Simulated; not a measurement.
# MgH₂O: trial inputs and their diagnosis

Aim: try 5 inputs for MgH₂O as typed, read how each ends, and find what has to change.

The runs use an electronic-structure code, Gaussian basis; the settings change from run to run.

## 1. The relaxed structure

The geometry comes from an earlier relaxation with PBE0-D4 in a triple-zeta def2 set; it is a stationary point.

4 atoms, charge 0, spin multiplicity 1.

Atoms are counted from 1 here; the program's logs count them from 0.

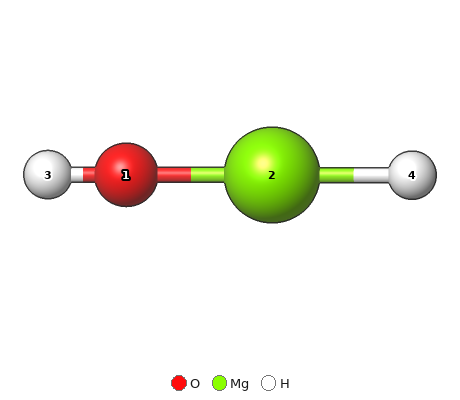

The structure; oxygen red, magnesium green, hydrogen white; atoms are numbered from 1 in the order of the file.

## 2. Attempt 1

The input, in.yaml:

```yaml
crystal:
  periodic: [false, false, false]
  atoms:
    - {symbol: O, position_ang: [0.337967, -0.830755, 0.620006]}
    - {symbol: Mg, position_ang: [-0.160534, 0.573555, -0.184874]}
    - {symbol: H, position_ang: [0.974982, -1.672253, 0.994465]}
    - {symbol: H, position_ang: [-0.925549, 1.866491, -0.892265]}
basis:
  gaussian: {orbitals: pcseg-2, fitting: {mean_field: cc-pVTZ-jkfit}}
hamiltonian: {xc: {name: B3LYP}}
scf: {lower_state_search: off}
```

Started as:

```
$ dft run in.yaml --threads 4 --pin off --events-out ev --progress --plain --max-ram 10444MiB
```

The program printed:

```text
Functional definition: B3LYP
  name "B3LYP"
  cite "Stephens, Devlin, Chabalowski & Frisch, J. Phys. Chem. 98, 11623 (1994) doi:10.1021/j100096a001"
  cite "Becke, Phys. Rev. A 38, 3098 (1988) doi:10.1103/PhysRevA.38.3098"
  cite "Lee, Yang & Parr, Phys. Rev. B 37, 785 (1988) doi:10.1103/PhysRevB.37.785"
  cite "Vosko, Wilk & Nusair, Can. J. Phys. 58, 1200 (1980) doi:10.1139/p80-159"
  parameter a0 = 0.2
  parameter ax = 0.72
  parameter ac = 0.81
  exchange = (1 - a0 - ax)*slater_x + ax*b88_x + a0*exact_x
  correlation = (1 - ac)*vwn_rpa_c + ac*lyp_c
these checks for a lower state are left out or cut short: stability, starts, cluster_reference, orbital_swaps, neighbouring_geometries, increment
Error: <dir> the basis set cc-pVTZ-JKFIT has no functions for Mg
```

Run time: 0.05 s. Hardware: 4 threads of Arm Neoverse V1, shared host.

What is wrong: Refused before any calculation. The fitting set named has no entry for an element of this molecule. Cure: leave the fitting key out, or name a set that covers all elements and suits the basis. Its coordinates are also moved off the relaxed structure.

## 3. Attempt 2

The input, in.yaml:

```yaml
crystal:
  periodic: [false, false, false]
  atoms:
    - {symbol: O, position_ang: [0.370342, -0.874855, 0.515010]}
    - {symbol: Mg, position_ang: [-0.217706, 0.544415, -0.343799]}
    - {symbol: H, position_ang: [0.685394, -1.638080, 0.977603]}
    - {symbol: H, position_ang: [-0.782530, 1.908120, -1.169114]}
basis:
  gaussian: {orbitals: def2-SVP, fitting: {mean_field: cc-pVTZ-jkfit}}
hamiltonian: {xc: {name: rPW86-PBE}}
scf: {lower_state_search: full}
output: {forces: true}
```

The command is unchanged.

The program printed:

```text
Functional definition: rPW86-PBE
  name "rPW86-PBE"
  cite "Murray, Lee & Langreth, J. Chem. Theory Comput. 5, 2754 (2009) doi:10.1021/ct900365q"
  cite "Perdew, Burke & Ernzerhof, Phys. Rev. Lett. 77, 3865 (1996) doi:10.1103/PhysRevLett.77.3865"
  parent pbe
  exchange = rpw86_x
  correlation = pbe_c
Error: <dir> the basis set cc-pVTZ-JKFIT has no functions for Mg
```

Wall time 0.05 s (4 threads of Arm Neoverse V1, shared host).

Diagnosis: Refused before any calculation. The fitting set named has no entry for an element of this molecule. Cure: leave the fitting key out, or name a set that covers all elements and suits the basis.

## 4. Attempt 3

The input, in.yaml:

```yaml
crystal:
  periodic: [false, false, false]
  atoms:
    - {symbol: O, position_ang: [0.370342, -0.874855, 0.515010]}
    - {symbol: Mg, position_ang: [-0.217706, 0.544415, -0.343799]}
    - {symbol: H, position_ang: [0.685394, -1.638080, 0.977603]}
    - {symbol: H, position_ang: [-0.782530, 1.908120, -1.169114]}
basis:
  gaussian: {orbitals: 6-31G}
total_charge: 1
magnetization: {spin_polarized: true, initial_magnetization: 2}
hamiltonian: {xc: {name: rPW86-PBE}, dispersion: rvv10}
accuracy: high
scf: {lower_state_search: light}
output: {forces: true}
```

The command is unchanged.

The program printed:

```text
Error: a molecule whose nuclei and cores have a total charge of 22 cannot have a net charge of 1 together with 2 unpaired electrons
```

It took 0.05 s on 4 threads of Arm Neoverse V1, shared host.

**Diagnosis.** The program refused the input. The number of unpaired electrons doesn't fit the electron count. To mend it, make charge and initial_magnetization agree: an even electron count takes an even number of unpaired electrons.

## 5. Attempt 4

The input, in.yaml:

```yaml
crystal:
  periodic: [false, false, false]
  atoms:
    - {symbol: O, position_ang: [0.787311, -1.896115, 1.007470]}
    - {symbol: Mg, position_ang: [-0.649179, 0.958960, -0.681266]}
    - {symbol: H, position_ang: [1.431527, -3.606854, 2.203885]}
    - {symbol: H, position_ang: [-1.741509, 4.134395, -2.665639]}
basis:
  gaussian: {orbitals: def2-SVP}
magnetization: {spin_polarized: true, initial_magnetization: 2}
hamiltonian: {xc: {name: PBEsol}}
output: {forces: true}
```

Launched as before.

The program printed, shortened:

```text
Functional definition: PBEsol
  name "PBEsol"
  cite "Perdew et al., Phys. Rev. Lett. 100, 136406 (2008) doi:10.1103/PhysRevLett.100.136406"
  cite "Perdew, Burke & Ernzerhof, Phys. Rev. Lett. 77, 3865 (1996) doi:10.1103/PhysRevLett.77.3865"
  parent pbesol
[...]
438 factors; their error is unknown
[...]
mean field -7485.85892495 eV, -275.1002413943 hartree, gradient 2.7e-10 eV, S^2 2.731242; 12 other end points of the search recorded, 0 dependent functions left out
[...]
reference -7485.85898450 eV, -275.1002435829 hartree; 12, 10 occupied and 30, 32 virtual orbitals, 438 factors
Total energy: -7485.85898450 eV, -275.1002435829 hartree
Atom 0 at     0.787311    -1.896115     1.007470 Å, force     0.138883    -0.458241     0.349229 eV/Å
Atom 1 at    -0.649179     0.958960    -0.681266 Å, force     0.168745    -0.339510     0.203885 eV/Å
Atom 2 at     1.431527    -3.606854     2.203885 Å, force    -0.312692     0.812130    -0.562087 eV/Å
Atom 3 at    -1.741509     4.134395    -2.665639 Å, force     0.005064    -0.014379     0.008973 eV/Å
Dipole moment:    -0.169277     0.316866    -0.177907 e Å
```

It took 8 s on 4 threads of Arm Neoverse V1, shared host.

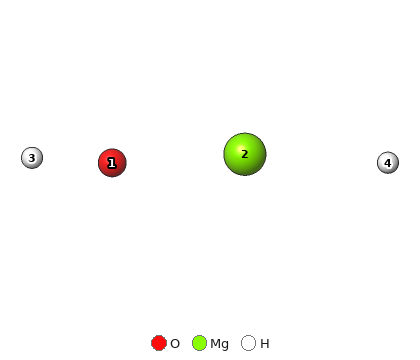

The geometry of this input.

**Diagnosis.** It ended without an error, which proves nothing about the input. The geometry is stretched to more than twice its size. The shortest distance is 2.18 Å (O1–H3), against 0.95 Å in the relaxed molecule. It also asks for charge 0 and multiplicity 3, another species or state than the molecule above. Its coordinates are also moved off the relaxed structure. Its energy is no property of the relaxed molecule. Fix: use the relaxed coordinates, and set charge and spin to those of the species named.

## 6. Attempt 5

The input, in.yaml:

```yaml
crystal:
  periodic: [false, false, false]
  atoms:
    - {symbol: O, position_ang: [0.259239, -0.524913, 0.309006]}
    - {symbol: Mg, position_ang: [-0.152394, 0.381091, -0.206279]}
    - {symbol: H, position_ang: [0.479776, -0.982848, 0.684322]}
    - {symbol: H, position_ang: [-0.547771, 1.335684, -0.818380]}
basis:
  gaussian: {orbitals: cc-pVDZ, final_grid: {core_spheres: 20, valence_spheres: 16, degree: 47}}
magnetization: {spin_polarized: true, initial_magnetization: 2}
hamiltonian: {xc: {name: RPBE}, dispersion: d3bj}
output: {forces: true}
```

Launched as before.

The program printed, shortened:

```text
Functional definition: RPBE
  name "RPBE"
  cite "Hammer, Hansen & Nørskov, Phys. Rev. B 59, 7413 (1999) doi:10.1103/PhysRevB.59.7413"
  cite "Perdew, Burke & Ernzerhof, Phys. Rev. Lett. 77, 3865 (1996) doi:10.1103/PhysRevLett.77.3865"
[...]
509 factors; their error is unknown
[...]
mean field -7491.05844387 eV, -275.2913201903 hartree, gradient 2.1e-5 eV, S^2 2.001725; 7 other end points of the search recorded, 0 dependent functions left out
[...]
reference -7491.05848255 eV, -275.2913216119 hartree; 12, 10 occupied and 30, 32 virtual orbitals, 509 factors
Total energy: -7491.35449691 eV, -275.3021999388 hartree
Atom 0 at     0.259239    -0.524913     0.309006 Å, force     9.988327   -24.287888     1.212104 eV/Å
Atom 1 at    -0.152394     0.381091    -0.206279 Å, force   -28.855831    62.049492   -33.510786 eV/Å
Atom 2 at     0.479776    -0.982848     0.684322 Å, force    22.747920   -47.406911    38.978826 eV/Å
Atom 3 at    -0.547771     1.335684    -0.818380 Å, force    -3.880415     9.645307    -6.680144 eV/Å
Dipole moment:     0.049716     0.180654    -0.560766 e Å
```

It took 1.6 s on 4 threads of Arm Neoverse V1, shared host.

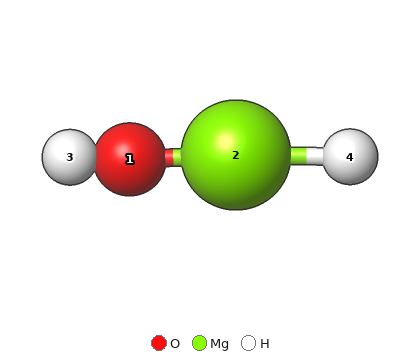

The geometry of this input.

Diagnosis: It ended without an error, which proves nothing about the input. The geometry is squeezed well below its size. The shortest distance is 0.63 Å (O1–H3), against 0.95 Å in the relaxed molecule. It also asks for charge 0 and multiplicity 3, another species or state than the molecule above. Its energy is no property of the relaxed molecule. Fix: use the relaxed coordinates, and set charge and spin to those of the species named.

## 7. How the tries ended

| attempt | level | ended | cause | time |
| --- | --- | --- | --- | --- |
| 1 | B3LYP/pcseg-2 | refused | the fitting set named has no entry for an element of this molecule | 0.05 s |
| 2 | rPW86-PBE/def2-SVP | refused | the fitting set named has no entry for an element of this molecule | 0.05 s |
| 3 | rPW86-PBE/6-31G | refused | the number of unpaired electrons doesn't fit the electron count | 0.05 s |
| 4 | PBEsol/def2-SVP | converged | the geometry is stretched to more than twice its size | 8 s |
| 5 | RPBE/cc-pVDZ | converged | the geometry is squeezed well below its size | 1.6 s |

3 refused, 2 converged. A refusal costs next to no computing time. The dangerous case is the input that converges on a wrong geometry, charge, spin, basis or grid: often only a look at the input shows it.
